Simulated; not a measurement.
# TiO$_{2}$: phonon calculation

The run: phonon calculation of TiO$_{2}$ (P4₂/mnm, 6 atoms in the cell). Method and program: DFT, PBEsol, PAW with the program's default frozen-core files, scalar-relativistic; harmonic phonons by finite displacements, no spin polarisation.

The structure derives from an entry of the Crystallography Open Database. It belongs to a series of runs on one base structure; here: volume scaled by 0.970, PAW files. Figures and captions count atoms from 1; the log counts them from 0 in places.

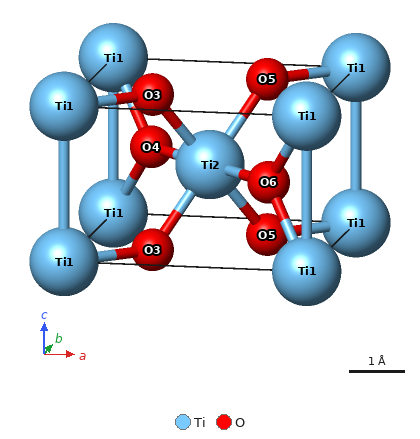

*The input geometry (ball-and-stick view of the cell of the calculation, seen slightly off an axis; atoms are numbered from 1 in the order of the input).*

Near neighbours in the crystal (not all of them lie inside the picture): Ti has 6 O at 1.93 to 1.95 Å and 2 Ti at 2.91 Å; O has 3 Ti at 1.93 to 1.95 Å.

Input file
```yaml
crystal:
  lattice:
    - [4.54480731287, 0.0, 0.0]
    - [0.0, 4.54480731287, 0.0]
    - [0.0, 0.0, 2.9093389474]
  atoms:
    - { symbol: Ti, position: [0.0, 0.0, 0.0] }
    - { symbol: Ti, position: [0.5, 0.5, 0.5] }
    - { symbol: O, position: [0.303358500042, 0.303358500042, 0.0] }
    - { symbol: O, position: [0.196641499958, 0.803358500042, 0.5] }
    - { symbol: O, position: [0.696641499958, 0.696641499958, 0.0] }
    - { symbol: O, position: [0.803358500042, 0.196641499958, 0.5] }
kpoints:
  mp_grid: { grid: [4, 4, 6] }
scf:
  occupations: { method: fixed }
hamiltonian:
  xc: pbesol
  pseudopotentials: { kind: paw }
phonons:
  supercell: [1, 1, 1]
```

Run on 2 threads of AMD EPYC 7571, 16 GiB of memory available, shared host.

Command:
```bash
dft run input.yaml --threads 2 --pin off --max-ram 6144MiB --backend cpu --events-out ev --progress --plain --runs-dir out
```

Output
```
Engine: dft, x86_64-unknown-linux-gnu
Pseudopotentials: kind: paw
Pseudopotential: Ti, paw, valence charge 12, recommended cutoff 420 eV (normal), Ti.paw
Pseudopotential: O, paw, valence charge 6, recommended cutoff 420 eV (normal), O.paw
Functional definition: PBEsol
  exchange = pbesol_x
  correlation = pbesol_c
Crystal: 6 atoms, lattice volume = 60.093 Å³
Basis set: ecut = 420 eV, 1161 PW (Γ), exchange–correlation on 64×64×40 points (8 copies of the dense FFT grid, shifted against one another)
Bands: 30, of which v1, the nominal top of the filled ones, is band 24 counted from 1 (23 counted from 0)
Symmetry: 16 space group operations
k-points: 24 of 96
Non-local potential: Ti, projectors of the file, l = 0: 3, l = 1: 2, l = 2: 3, l = 3: 1
Non-local potential: O, projectors of the file, l = 0: 2, l = 1: 2, l = 2: 1
PAW form: soft (Blöchl's): semilocal exchange-correlation on the pseudo side does not see the compensation charge
PAW frozen core: Ti, regenerated for the run's functional, and the local potential with it (the file was generated under x = pbe(κ = 0.804, μ = 0.2195149727645171), c = pbe(β = 0.06672455060314922))
PAW frozen core: O, regenerated for the run's functional, and the local potential with it (the file was generated under x = pbe(κ = 0.804, μ = 0.2195149727645171), c = pbe(β = 0.06672455060314922))
PAW one-centre angular grid: Ti, 590 points (default); XC on 64 Gauss nodes
PAW one-centre angular grid: O, 110 points (default); XC on 64 Gauss nodes
Initial density: superposition of atomic densities (neutral atoms: chi_scale 0, normalization atom), corrected by the library's trained network
Initial wavefunctions: pseudopotential atomic-orbital guess
Functional: x = pbesol(κ = 0.804, μ = 0.12345679012345678), c = pbesol(β = 0.046)
SCF iter   1: F=—  HF=-7199.604553 eV  |F-HF|=—  |Δ(HF+E_count)|=         —  Δρ=1.94e-2  dr2=1.88e-1  ethr=1.77e-3  ⟨swp⟩=3.8  Hψ=2679  notcnv=0  defer=58
preconditioner: auto → Resta (q_TF=auto, 2.628 Å⁻¹)  ε∞=9.0  [insulator: Δε(μ)=1.710 eV  Ē_g=9.564 eV  n_scr=18 (ndim 8)  ℏωp=27.1 eV  f_vac=0.015  ε∞_Penn≈9.0]
SCF iter   2: F=—  HF=-7199.570411 eV  |F-HF|=—  |Δ(HF+E_count)|=   3.41e-2  Δρ=8.33e-3  dr2=3.68e-2  ethr=3.92e-4  ⟨swp⟩=2.0  Hψ=1224  notcnv=0  defer=90
SCF iter   3: F=—  HF=-7199.563806 eV  |F-HF|=—  |Δ(HF+E_count)|=   6.61e-3  Δρ=2.58e-3  dr2=3.22e-3  ethr=7.67e-5  ⟨swp⟩=2.0  Hψ=1022  notcnv=0  defer=88
SCF iter   4: F=—  HF=-7199.563254 eV  |F-HF|=—  |Δ(HF+E_count)|=   5.52e-4  Δρ=6.53e-4  dr2=1.84e-4  ethr=6.70e-6  ⟨swp⟩=2.0  Hψ=1255  notcnv=0  defer=96
SCF iter   5: F=—  HF=-7199.563290 eV  |F-HF|=—  |Δ(HF+E_count)|=   3.62e-5  Δρ=1.03e-4  dr2=6.80e-6  ethr=3.84e-7  ⟨swp⟩=2.8  Hψ=1106  notcnv=0  defer=57
SCF iter   6: F=—  HF=-7199.563153 eV  |F-HF|=—  |Δ(HF+E_count)|=   1.37e-4  Δρ=4.42e-5  dr2=9.59e-7  ethr=1.42e-8  ⟨swp⟩=2.0  Hψ=1228  notcnv=0  defer=37
SCF iter   7: F=—  HF=-7199.563153 eV  |F-HF|=—  |Δ(HF+E_count)|=   2.07e-7  Δρ=6.38e-6  dr2=2.63e-8  ethr=2.00e-9  ⟨swp⟩=2.7  Hψ=1287  notcnv=0  defer=37
SCF iter   8: F=—  HF=-7199.563153 eV  |F-HF|=—  |Δ(HF+E_count)|=   1.71e-8  Δρ=1.41e-6  dr2=1.90e-9  ethr=5.47e-11  ⟨swp⟩=2.4  Hψ=1184  notcnv=0  defer=37
SCF iter   9: F=—  HF=-7199.563153 eV  |F-HF|=—  |Δ(HF+E_count)|=  6.26e-10  Δρ=3.96e-7  dr2=1.07e-10  ethr=3.96e-12  ⟨swp⟩=2.1  Hψ=995  notcnv=0  defer=37
SCF iter  10: F=-7199.563153 eV  HF=-7199.563153 eV  |F-HF|=0.00e0  |Δ(HF+E_count)|=  2.09e-11  Δρ=6.05e-8  dr2=2.17e-12  ethr=1.00e-12  ⟨swp⟩=8.9  Hψ=2863  notcnv=0
SCF 1 converged in 10 iterations: F = -7199.563153 eV  dr2 = 2.17e-12
  greatest PAW one-centre occupation: 0.999 electrons in one spin orbital (limit 2), on the Ti atom at site 1 (counted from 0), in its partial waves of l = 0
Symmetry: 1 space group operations
k-points: 52 of 96 (time reversal used)
Initial density: handed on by an earlier stage of this run
Initial wavefunctions: those handed on with the density
iter 1 solved again at ethr=6.57e-8 eV; its pass at ethr=3.10e-3 eV (dr2=3.15e-5 eV) is discarded
SCF iter   1: F=—  HF=-7199.563260 eV  |F-HF|=—  |Δ(HF+E_count)|=         —  Δρ=3.10e-4  dr2=3.15e-5  ethr=6.57e-8  ⟨swp⟩=3.0  Hψ=6825  notcnv=0  defer=198
preconditioner: auto → Resta (q_TF=auto, 2.628 Å⁻¹)  ε∞=8.8  [insulator: Δε(μ)=1.897 eV  Ē_g=9.678 eV  n_scr=18 (ndim 8)  ℏωp=27.1 eV  f_vac=0.009  ε∞_Penn≈8.8]
SCF iter   2: F=—  HF=-7199.563111 eV  |F-HF|=—  |Δ(HF+E_count)|=   1.49e-4  Δρ=1.42e-4  dr2=5.83e-6  ethr=6.56e-8  ⟨swp⟩=2.0  Hψ=2127  notcnv=0  defer=83
SCF iter   3: F=—  HF=-7199.563111 eV  |F-HF|=—  |Δ(HF+E_count)|=   6.74e-8  Δρ=6.96e-5  dr2=1.53e-6  ethr=1.21e-8  ⟨swp⟩=2.2  Hψ=2022  notcnv=0  defer=82
SCF iter   4: F=—  HF=-7199.563114 eV  |F-HF|=—  |Δ(HF+E_count)|=   3.38e-6  Δρ=9.16e-6  dr2=5.10e-8  ethr=3.18e-9  ⟨swp⟩=2.0  Hψ=2153  notcnv=0  defer=83
SCF iter   5: F=—  HF=-7199.563114 eV  |F-HF|=—  |Δ(HF+E_count)|=  5.90e-10  Δρ=2.20e-6  dr2=3.94e-9  ethr=1.06e-10  ⟨swp⟩=2.9  Hψ=2673  notcnv=0  defer=83
SCF iter   6: F=—  HF=-7199.563114 eV  |F-HF|=—  |Δ(HF+E_count)|=  7.64e-11  Δρ=1.52e-6  dr2=1.45e-9  ethr=8.20e-12  ⟨swp⟩=2.4  Hψ=2665  notcnv=0  defer=83
SCF iter   7: F=—  HF=-7199.563114 eV  |F-HF|=—  |Δ(HF+E_count)|=  6.46e-11  Δρ=1.15e-6  dr2=7.64e-10  ethr=3.03e-12  ⟨swp⟩=2.1  Hψ=2308  notcnv=0  defer=83
SCF iter   8: F=—  HF=-7199.563114 eV  |F-HF|=—  |Δ(HF+E_count)|=  1.22e-10  Δρ=2.94e-7  dr2=5.55e-11  ethr=1.59e-12  ⟨swp⟩=2.0  Hψ=1997  notcnv=0  defer=83
SCF iter   9: F=—  HF=-7199.563114 eV  |F-HF|=—  |Δ(HF+E_count)|=  3.64e-12  Δρ=1.34e-7  dr2=1.05e-11  ethr=1.00e-12  ⟨swp⟩=1.0  Hψ=1479  notcnv=0  defer=83
SCF iter  10: F=-7199.563114 eV  HF=-7199.563114 eV  |F-HF|=0.00e0  |Δ(HF+E_count)|=  9.09e-13  Δρ=3.44e-8  dr2=5.53e-13  ethr=1.00e-12  ⟨swp⟩=6.7  Hψ=6558  notcnv=0
SCF 2 converged in 10 iterations: F = -7199.563114 eV  dr2 = 5.53e-13
  greatest PAW one-centre occupation: 0.999 electrons in one spin orbital (limit 2), on the Ti atom at site 0 (counted from 0), in its partial waves of l = 0
iter 1 solved again at ethr=2.22e-8 eV; its pass at ethr=3.10e-3 eV (dr2=1.07e-5 eV) is discarded
SCF iter   1: F=—  HF=-7199.563264 eV  |F-HF|=—  |Δ(HF+E_count)|=         —  Δρ=1.56e-4  dr2=1.46e-5  ethr=2.22e-8  ⟨swp⟩=3.3  Hψ=6388  notcnv=0  defer=83
preconditioner: auto → Resta (q_TF=auto, 2.628 Å⁻¹)  ε∞=8.8  [insulator: Δε(μ)=1.895 eV  Ē_g=9.677 eV  n_scr=18 (ndim 8)  ℏωp=27.1 eV  f_vac=0.009  ε∞_Penn≈8.8]
SCF iter   2: F=—  HF=-7199.563122 eV  |F-HF|=—  |Δ(HF+E_count)|=   1.42e-4  Δρ=8.79e-5  dr2=3.96e-6  ethr=2.22e-8  ⟨swp⟩=2.3  Hψ=1958  notcnv=0  defer=83
SCF iter   3: F=—  HF=-7199.563119 eV  |F-HF|=—  |Δ(HF+E_count)|=   3.50e-6  Δρ=3.29e-5  dr2=8.42e-7  ethr=8.26e-9  ⟨swp⟩=2.1  Hψ=2233  notcnv=0  defer=83
SCF iter   4: F=—  HF=-7199.563118 eV  |F-HF|=—  |Δ(HF+E_count)|=   1.44e-7  Δρ=1.24e-5  dr2=7.92e-8  ethr=1.75e-9  ⟨swp⟩=2.0  Hψ=2082  notcnv=0  defer=83
SCF iter   5: F=—  HF=-7199.563118 eV  |F-HF|=—  |Δ(HF+E_count)|=   7.20e-9  Δρ=4.74e-6  dr2=1.12e-8  ethr=1.65e-10  ⟨swp⟩=2.0  Hψ=2233  notcnv=0  defer=83
SCF iter   6: F=—  HF=-7199.563118 eV  |F-HF|=—  |Δ(HF+E_count)|=   1.28e-9  Δρ=1.96e-6  dr2=2.48e-9  ethr=2.34e-11  ⟨swp⟩=2.0  Hψ=2086  notcnv=0  defer=83
SCF iter   7: F=—  HF=-7199.563118 eV  |F-HF|=—  |Δ(HF+E_count)|=  5.46e-12  Δρ=9.35e-7  dr2=5.28e-10  ethr=5.17e-12  ⟨swp⟩=2.0  Hψ=2168  notcnv=0  defer=83
SCF iter   8: F=—  HF=-7199.563118 eV  |F-HF|=—  |Δ(HF+E_count)|=  3.37e-11  Δρ=2.56e-7  dr2=4.23e-11  ethr=1.10e-12  ⟨swp⟩=2.0  Hψ=2078  notcnv=0  defer=83
SCF iter   9: F=—  HF=-7199.563118 eV  |F-HF|=—  |Δ(HF+E_count)|=  1.36e-11  Δρ=1.26e-7  dr2=1.09e-11  ethr=1.00e-12  ⟨swp⟩=1.0  Hψ=1479  notcnv=0  defer=83
SCF iter  10: F=-7199.563118 eV  HF=-7199.563118 eV  |F-HF|=1.82e-12  |Δ(HF+E_count)|=  9.09e-13  Δρ=4.12e-8  dr2=8.37e-13  ethr=1.00e-12  ⟨swp⟩=6.6  Hψ=6511  notcnv=0
SCF 3 converged in 10 iterations: F = -7199.563118 eV  dr2 = 8.37e-13
iter 1 solved again at ethr=5.10e-12 eV; its pass at ethr=3.10e-3 eV (dr2=2.45e-9 eV) is discarded
SCF iter   1: F=—  HF=-7199.563260 eV  |F-HF|=—  |Δ(HF+E_count)|=         —  Δρ=2.47e-6  dr2=1.62e-9  ethr=5.10e-12  ⟨swp⟩=3.0  Hψ=6580  notcnv=0  defer=83
preconditioner: auto → Resta (q_TF=auto, 2.628 Å⁻¹)  ε∞=8.8  [insulator: Δε(μ)=1.899 eV  Ē_g=9.675 eV  n_scr=18 (ndim 8)  ℏωp=27.1 eV  f_vac=0.010  ε∞_Penn≈8.8]
SCF iter   2: F=—  HF=-7199.563116 eV  |F-HF|=—  |Δ(HF+E_count)|=   1.43e-4  Δρ=1.25e-6  dr2=2.26e-10  ethr=3.37e-12  ⟨swp⟩=3.0  Hψ=3018  notcnv=0  defer=83
SCF iter   3: F=—  HF=-7199.563116 eV  |F-HF|=—  |Δ(HF+E_count)|=  4.55e-12  Δρ=7.17e-7  dr2=8.12e-11  ethr=1.00e-12  ⟨swp⟩=1.5  Hψ=1534  notcnv=0  defer=83
SCF iter   4: F=—  HF=-7199.563116 eV  |F-HF|=—  |Δ(HF+E_count)|=  2.00e-11  Δρ=3.31e-7  dr2=5.78e-11  ethr=1.00e-12  ⟨swp⟩=1.5  Hψ=1590  notcnv=0  defer=83
SCF iter   5: F=-7199.563116 eV  HF=-7199.563116 eV  |F-HF|=9.09e-13  |Δ(HF+E_count)|=  1.00e-11  Δρ=1.01e-7  dr2=1.93e-12  ethr=1.00e-12  ⟨swp⟩=5.9  Hψ=7331  notcnv=0
SCF 4 converged in 5 iterations: F = -7199.563116 eV  dr2 = 1.93e-12
SCF converged after 10 iterations
Free energy (F): -7199.563153 eV
Harris-Foulkes:  -7199.563153 eV  (|F-HF|=0.00e0)
Internal energy: -7199.563153 eV  (E = F + TS)
E sigma→0 (E₀):  -7199.563153 eV
Fermi energy:    9.596263 eV
--- Per-component energies (eV) ---
  E_band       = -367.969460
  E_kinetic    = 1249.097008
  E_local      = -3018.622030  (includes V_loc(G=0)·N_el)
  E_nonlocal   = 200.499463
  E_hartree    = 1149.230253
  E_xc         = -488.289421
  E_vxc        = -621.659310  (∫ρ·V_xc dr)
  E_paw        = -2649.488912  (= ΣΔE_a)
  E_vpaw       = -475.755328  (= ΣTr[D̂ρ^β])
  E_aug_tail   = 0.010216  (compensation charges beyond the density's cutoff)
  E_ewald      = -3642.419650
  E_core_change = 0.419920  (= ΣΔE_core)
  E_smearing   = -0.000000  (= −TS)
  E_closure    = 0.000000  (closes the sum)
  Σ components = -7199.563153   (vs F -7199.563153, Δ=0.00e0)
--- Forces (eV/Å), atoms counted from 1 ---
  atom   1  Ti     0.00000000    -0.00000000     0.00000000
  atom   2  Ti    -0.00000000    -0.00000000    -0.00000000
  atom   3  O     -0.00049115    -0.00049115    -0.00000000
  atom   4  O      0.00049115    -0.00049115    -0.00000000
  atom   5  O      0.00049115     0.00049115     0.00000000
  atom   6  O     -0.00049115     0.00049115     0.00000000
  max |Σ_I F_I| component: 3.25e-18 eV/Å
--- Band table (eV; the first three rows and the last of 24) ---
  k-point 0: bands = ["-46.8844", "-46.8628", "-23.3656", "-23.3656", "-23.1666", "-23.1666", "-23.1143", "-23.0723", "-8.7384", "-7.4821", "-6.6392", "-6.6392", "3.5852", "3.9928", "4.3119", "5.6508", "5.6508", "6.9216", "6.9216", "7.5891", "8.9067", "9.1190", "9.1190", "9.5963", "11.4929", "11.7656", "12.0907", "12.2142", "12.2142", "14.3348"]
  k-point 1: bands = ["-46.8701", "-46.8513", "-23.3295", "-23.3295", "-23.2522", "-23.2178", "-23.1598", "-23.1598", "-8.4266", "-7.3042", "-6.7903", "-6.7903", "4.0042", "4.3104", "4.6475", "5.3665", "5.3665", "6.7856", "7.4441", "7.4441", "7.8482", "8.5706", "8.5706", "9.4166", "11.9367", "12.0380", "12.1251", "12.5540", "12.5540", "14.2185"]
  k-point 2: bands = ["-46.8402", "-46.8293", "-23.5174", "-23.4997", "-23.2506", "-23.2506", "-23.1518", "-23.1518", "-7.7165", "-7.0905", "-7.0905", "-7.0216", "4.8422", "4.8976", "5.3564", "5.3564", "5.6077", "5.6868", "6.3847", "7.4517", "7.4517", "7.9797", "7.9797", "8.5141", "12.0532", "12.4618", "12.9322", "13.1593", "13.1593", "13.5700"]
  k-point 23: bands = ["-46.8216", "-46.8216", "-23.6396", "-23.6396", "-23.2020", "-23.2020", "-23.1615", "-23.1615", "-7.3426", "-7.3426", "-6.9848", "-6.9848", "4.5880", "4.5880", "4.8545", "4.8545", "5.9308", "5.9308", "6.7479", "6.7479", "8.2009", "8.2009", "8.9178", "8.9178", "12.3080", "12.3080", "12.9115", "12.9115", "13.0405", "13.0405"]
--- Phonons: 3 displaced members + reference (amplitude 0.0025 Å, Σ member SCF iterations 25) ---
  symmetry images taken by strict's conditions (phonons.symmetry_images: auto; settled by no image being taken that strict refuses)
  ASR residual: 3.964e-4 → 0.000e0 eV/Å²; symmetrization residual: 1.217e-4 eV/Å²
  largest component of a force at the reference: 4.9e-4 eV/Å
  ASR residual per site (eV/Å²): 3.96e-4 3.96e-4 1.63e-4 1.63e-4 1.63e-4 1.63e-4
  Γ frequencies (cm⁻¹): 0.00 0.00 0.00 105.33 114.37 139.64 139.64 152.77 390.42 390.42 401.54 420.29 471.20 471.20 495.30 495.30 621.10 831.49
  density of states and harmonic sums: on the 14×14×21 q-mesh, interpolated from the force constants of a 1×1×1 supercell (no non-analytic term)
  largest difference from the sums on the solved wave vectors: F 2.47e-1 eV, S 5.06e-4 and C_V 2.58e-4 eV/K
  zero-point energy: 0.389056 eV/cell   skipped modes (ω ≤ 0): 3   left out of the sums: 4.05e-5 of the cell's modes: C_V's classical limit lies that fraction below 3 k_B per atom; for a crystal, a wire or a layer, F and S can be off by more, and a phonons.interpolated_qmesh denser along its periods is the remedy for the sampling
```

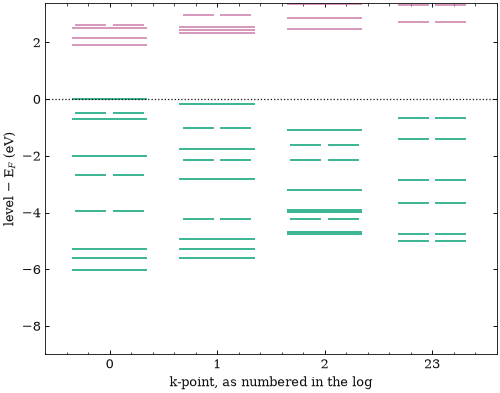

*Kohn–Sham levels near the Fermi level (dotted) at the few k-points that the log prints; levels within 0.02 eV of each other stand side by side.*

Among these points the highest filled and lowest empty levels are 1.90 eV apart, which is the gap on the mesh.

Summary

```csv
quantity,value
outcome,converged
space group (tolerance 0.01 Å),P4₂/mnm (136)
electrons treated,48
free energy,−7199.5632 eV
Fermi energy,9.596 eV
gap on the k-point mesh,1.90 eV
largest force (length of the vector),0.001 eV/Å
wall time,37 s (CPU time 72 s)
peak memory,0.42 GiB
```
